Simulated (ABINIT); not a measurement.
## Dielectric calculation, with input and output: Se (part 1 of 3)

Se (3 atoms in the cell), computed with Kohn-Sham DFT of a periodic cell, LDA, JTH PAW LDA v2.0, no spin polarisation (ABINIT 10.8.3).

The structure derives from an entry of the Crystallography Open Database. The geometry was changed: volume scaled by 1.04.

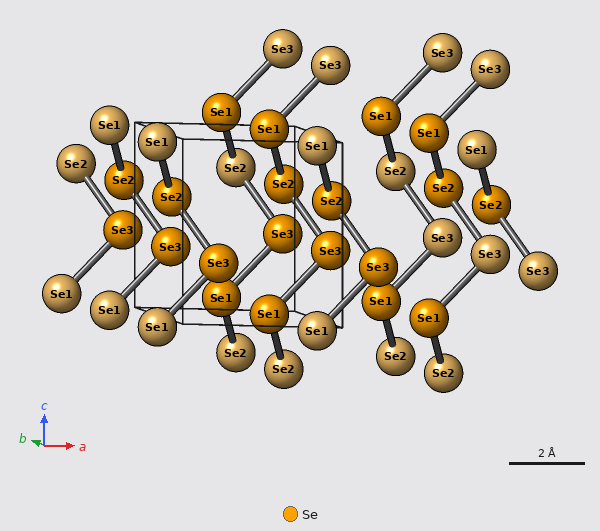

**Figure 1.** The input geometry (ball-and-stick view of the cell of the calculation, repeated 2 × 2 × 1, seen slightly off an axis; neighbours outside the cell are drawn fainter; atoms are numbered from 1 in the order of the input). An atom can appear more than once, as a periodic image. Near neighbours in the periodic cell (some may lie outside the picture): Se has 2 Se at 2.40 Å.

**Input file**
```
# Datasets
ndtset 3

# Pseudopotentials
pp_dirpath "./"
pseudos "Se.LDA_PW-JTH.xml"

# Structure
acell 3*1.0 Angstrom
rprim
     4.4236565890     0.0000000000     0.0000000000
    -2.2118282945     3.8309989837     0.0000000000
     0.0000000000     0.0000000000     5.0187864228
ntypat 1
znucl 34
natom 3
typat 1 1 1
chkprim 0
chksymtnons 0
tolsym 1.0e-6
xred
   0.7746000000   0.7746000000            0.0
            0.0   0.2254000000            2/3
   0.2254000000            0.0            1/3

# Plane-wave basis
ecut 408.170794 eV
pawecutdg 30.0

# k points
ngkpt 6 6 4
nshiftk 1
shiftk 0.0 0.0 0.5

# Exchange and correlation
ixc 7

# Bands and occupations
nband 9
occopt 1

# SCF cycle
nstep 80
diemac 6.0

# Output
prteig 0
prtebands 0
prtwf 0
prtden 0
prtpot 0

# Dataset 1: ground state
kptopt1 1
tolvrs1 1.0e-11
prtwf1 1
tolwfr1 1.0e-15

# Dataset 2: derivatives of the wave functions by k
iscf2 -3
rfelfd2 2
rfdir2 1 1 1
getwfk2 1
kptopt2 2
nqpt2 1
qpt2 0.0 0.0 0.0
tolwfr2 1.0e-18
prtwf2 1

# Dataset 3: response at q = 0 to electric field
rfelfd3 3
rfdir3 1 1 1
getwfk3 1
getddk3 2
kptopt3 2
nqpt3 1
qpt3 0.0 0.0 0.0
tolvrs3 1.0e-8
```

**File mrgddb.in**
```
merged_DDB
Se
2
runo_DS1_DDB
runo_DS3_DDB
```

**File anaddb.abi**
```
ddb_filepath "merged_DDB"
output_file "anaddb.abo"
outdata_prefix "ana"
asr 1
chneut 1
dipdip 1
dieflag 2
enunit 0
```

Hardware: 1 thread of Arm Neoverse V1, 24 GiB of memory available, shared host.

Run as:
```bash
abinit run.abi > log 2>&1
mrgddb < mrgddb.in > mrgddb.log 2>&1
anaddb anaddb.abi > anaddb.log 2>&1
```

**The program's output**
```
.Version 10.8.3 of ABINIT
 DATASET    1 : space group P3_1 2 1 (#152); Bravais hP (primitive hexag.)
================================================================================
 Values of the parameters that define the memory need for DATASET  1.
     intxc =       0    ionmov =       0      iscf =      17    lmnmax =       8
     lnmax =       4     mgfft =      36  mpssoang =       2    mqgrid =    3001
     natom =       3  nloc_mem =       2    nspden =       1   nspinor =       1
    nsppol =       1      nsym =       6    n1xccc =       1    ntypat =       1
    occopt =       1   xclevel =       1
       mpw =        1613          nfft =       32400          nkpt =          20
 PAW method is used; the additional fine FFT grid is defined by:
   mgfftf=        48    nfftf =     97200
================================================================================
================================================================================

 DATASET    2 : space group P3_1 2 1 (#152); Bravais hP (primitive hexag.)
================================================================================
 Values of the parameters that define the memory need for DATASET  2 (RF).
     intxc =       0      iscf =      -3    lmnmax =       8     lnmax =       4
     mgfft =      36  mpssoang =       2    mqgrid =    3001     natom =       3
  nloc_mem =       2    nspden =       1   nspinor =       1    nsppol =       1
      nsym =       6    n1xccc =       1    ntypat =       1    occopt =       1
   xclevel =       1
      nfft =       32400          nkpt =          72
================================================================================
================================================================================

 DATASET    3 : space group P3_1 2 1 (#152); Bravais hP (primitive hexag.)
================================================================================
 Values of the parameters that define the memory need for DATASET  3 (RF).
     intxc =       0      iscf =       7    lmnmax =       8     lnmax =       4
     mgfft =      36  mpssoang =       2    mqgrid =    3001     natom =       3
  nloc_mem =       2    nspden =       1   nspinor =       1    nsppol =       1
      nsym =       6    n1xccc =       1    ntypat =       1    occopt =       1
   xclevel =       1
      nfft =       32400          nkpt =          72
================================================================================
================================================================================

--------------------------------------------------------------------------------
------------- Echo of variables that govern the present computation ------------
--------------------------------------------------------------------------------
 -outvars: echo values of preprocessed input variables --------
            acell      1.8897261259E+00  1.8897261259E+00  1.8897261259E+00 Bohr
              amu      7.89600000E+01
          chkprim           0
      chksymtnons           0
           diemac      6.00000000E+00
             ecut      1.50000000E+01 Hartree
           getddk1          0
           getddk2          0
           getddk3          2
           getwfk1          0
           getwfk2          1
           getwfk3          1
             iscf1         17
             iscf2         -3
             iscf3          7
              ixc           7
           jdtset        1    2    3
                       outvar_i_n : Printing only first  50 k-points.
           kptopt1          1
           kptopt2          2
           kptopt3          2
         kptrlatt        6    0    0      0    6    0      0    0    4
          kptrlen      3.79365273E+01
            natom           3
            nband1          9
            nband2          9
            nband3          9
           ndtset           3
            ngfft          30      30      36
          ngfftdg          45      45      48
             nkpt1         20
             nkpt2         72
             nkpt3         72
             nqpt1          0
             nqpt2          1
             nqpt3          1
            nstep          80
             nsym           6
           ntypat           1
        optdriver1          0
        optdriver2          1
        optdriver3          1
        pawecutdg      3.00000000E+01 Hartree
           prtden           0
        prtebands           0
           prteig           0
            prtwf1          1
            prtwf2          1
            prtwf3          0
           rfelfd1          0
           rfelfd2          2
           rfelfd3          3
            rprim      4.4236565890E+00  0.0000000000E+00  0.0000000000E+00
                      -2.2118282945E+00  3.8309989837E+00  0.0000000000E+00
                       0.0000000000E+00  0.0000000000E+00  5.0187864228E+00
           shiftk      0.00000000E+00  0.00000000E+00  5.00000000E-01
          spgroup         152
           tolsym      1.00000000E-06
           tolvrs1     1.00000000E-11
           tolvrs2     0.00000000E+00
           tolvrs3     1.00000000E-08
           tolwfr1     1.00000000E-15
           tolwfr2     1.00000000E-18
           tolwfr3     0.00000000E+00
            typat      1  1  1
           useylm           1
                       outvars : Printing only first  50 k-points.
           xangst      1.7132821969E+00  2.9674918128E+00  0.0000000000E+00
                      -4.9854609758E-01  8.6350717093E-01  3.3458576152E+00
                       9.9709219516E-01  0.0000000000E+00  1.6729288076E+00
            xcart      3.2376341286E+00  5.6077468070E+00  0.0000000000E+00
                      -9.4211558557E-01  1.6317920608E+00  6.3227545490E+00
                       1.8842311711E+00  0.0000000000E+00  3.1613772745E+00
             xred      7.7460000000E-01  7.7460000000E-01  0.0000000000E+00
                      -7.4739025851E-19  2.2540000000E-01  6.6666666667E-01
                       2.2540000000E-01  0.0000000000E+00  3.3333333333E-01
            znucl       34.00000

================================================================================

 chkinp: Checking input parameters for consistency, jdtset=   1.

 chkinp: Checking input parameters for consistency, jdtset=   2.

 chkinp: Checking input parameters for consistency, jdtset=   3.

================================================================================
== DATASET  1 ==================================================================

--- !DatasetInfo
iteration_state: {dtset: 1, }
dimensions: {natom: 3, nkpt: 20, mband: 9, nsppol: 1, nspinor: 1, nspden: 1, mpw: 1613, }
cutoff_energies: {ecut:  15.0, pawecutdg:  30.0, }
electrons: {nelect:   1.80000000E+01, charge:   0.00000000E+00, occopt:   1.00000000E+00, tsmear:   1.00000000E-02, }
meta: {optdriver: 0, ionmov: 0, optcell: 0, iscf: 17, paral_kgb: 0, }
...

 Exchange-correlation functional for the present dataset will be:
  LDA: Perdew-Wang 92 LSD fit to Ceperley-Alder data - ixc=7
  J.P.Perdew and Y.Wang, PRB 45, 13244 (1992)

 Real(R)+Recip(G) space primitive vectors, cartesian coordinates (Bohr,Bohr^-1):
 R(1)=  8.3594994  0.0000000  0.0000000  G(1)=  0.1196244  0.0690652  0.0000000
 R(2)= -4.1797497  7.2395389  0.0000000  G(2)=  0.0000000  0.1381303  0.0000000
 R(3)=  0.0000000  0.0000000  9.4841318  G(3)=  0.0000000  0.0000000  0.1054393
 Unit cell volume ucvol=  5.7396942E+02 bohr^3
 Angles (23,13,12)=  9.00000000E+01  9.00000000E+01  1.20000000E+02 degrees

 Coarse grid specifications (used for wave-functions):

 getcut: wavevector=  0.0000  0.0000  0.0000  ngfft=  30  30  36
         ecut(hartree)=     15.000   => boxcut(ratio)=   2.05993

 Fine grid specifications (used for densities):

 getcut: wavevector=  0.0000  0.0000  0.0000  ngfft=  45  45  48
         ecut(hartree)=     30.000   => boxcut(ratio)=   2.05266

--- Pseudopotential description ------------------------------------------------
- pspini: atom type   1  psp file is ./Se.LDA_PW-JTH.xml
 Pseudopotential format is: paw10
 basis_size (lnmax)=  4 (lmn_size=  8), orbitals=   0   0   1   1
 Spheres core radius: rc_sph= 2.21132333
 Shapefunction is BESSEL type: shapef(r,l)=aa(1,l)*jl(q(1,l)*r)+aa(2,l)*jl(q(2,l)*r)
 Radius for shape functions =  2.00656599
 Compensation charge density is not taken into account in XC energy/potential

   1.65978837E+03                                ecore*ucvol(ha*bohr**3)
--------------------------------------------------------------------------------

================================================================================

--- !BeginCycle
iteration_state: {dtset: 1, }
solver: {iscf: 17, nstep: 80, nline: 4, wfoptalg: 10, }
tolerances: {tolwfr: 1.00E-15, tolvrs: 1.00E-11, }
...

     iter   Etot(hartree)      deltaE(h)  residm     nres2
 ETOT  1  -28.955842930150    -2.896E+01 2.267E-02 1.351E+00
 ETOT  2  -29.013506811457    -5.766E-02 3.327E-04 1.985E-01
 ETOT  3  -29.013020307684     4.865E-04 3.448E-05 2.601E-03
 ETOT  4  -29.013026442867    -6.135E-06 2.961E-06 2.980E-04
 ETOT  5  -29.013028039994    -1.597E-06 3.580E-07 8.176E-06
 ETOT  6  -29.013028104839    -6.485E-08 3.285E-08 9.809E-07
 ETOT  7  -29.013028119333    -1.449E-08 4.118E-09 4.016E-08
 ETOT  8  -29.013028120119    -7.856E-10 3.789E-10 7.365E-09
 ETOT  9  -29.013028120243    -1.245E-10 4.813E-11 2.005E-10
 ETOT 10  -29.013028120250    -6.683E-12 4.475E-12 1.939E-11
 ETOT 11  -29.013028120251    -6.963E-13 5.738E-13 6.577E-13
 ETOT 12  -29.013028120251    -5.933E-13 5.364E-14 2.302E-14
 ETOT 13  -29.013028120251     4.690E-13 6.905E-15 1.739E-15
 ETOT 14  -29.013028120251    -9.948E-14 9.456E-16 4.108E-17

 At SCF step   14  max residual=  9.46E-16 < tolwfr=  1.00E-15 AND nres2   =  4.11E-17 < tolvrs=  1.00E-11 =>converged.

 Cartesian components of stress tensor (hartree/bohr^3)
  sigma(1 1)=  1.10990893E-04  sigma(3 2)=  0.00000000E+00
  sigma(2 2)=  1.10990893E-04  sigma(3 1)=  0.00000000E+00
  sigma(3 3)=  1.06174368E-04  sigma(2 1)=  0.00000000E+00
```

The ABINIT run behind this (3 atoms in its input) took 3.5 min of wall time on one thread of Arm Neoverse V1. The machine was shared with other jobs.
